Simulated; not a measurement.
# How long are the bonds of InSb₀.₁₈₈As₀.₃₇₅P₀.₄₃₈?

A zinc-blende alloy, InSb₀.₁₈₈As₀.₃₇₅P₀.₄₃₈, in a cell of 32 atoms, relaxed to a mean lattice constant of 6.169 Å. A PBE calculation by the program (a plane-wave cutoff of 420 eV and 3 × 2 × 2 k-points). The mixed sites were filled at random, and cell and atoms were relaxed.

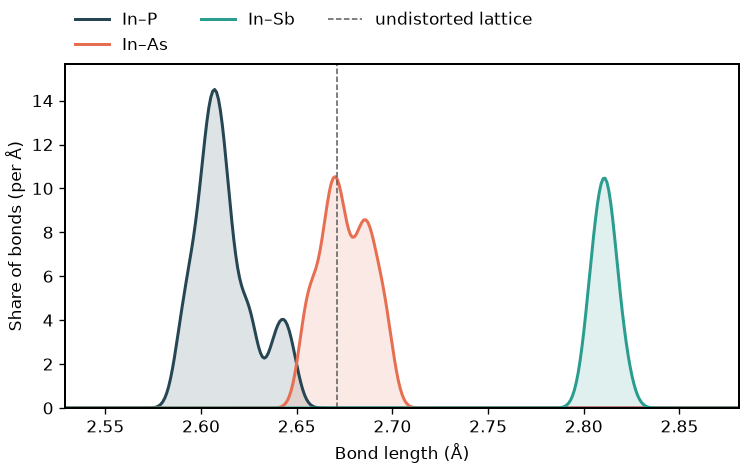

In–P bonds average 2.612 Å, In–As bonds 2.676 Å and In–Sb bonds 2.811 Å. On the undistorted lattice of this size all of them would measure 2.671 Å (dashed). X-ray diffraction sees that mean lattice; the bonds keep much of their own lengths by bending the angles. The curves are smoothed by 0.005 Å.

Measured cost: 2.1 min on 8 threads of Intel Xeon at 2.70GHz, shared host (cell relaxation, PBE, In16Sb3As6P7, 32 atoms, k-mesh 3×2×2, cutoff 420 eV).
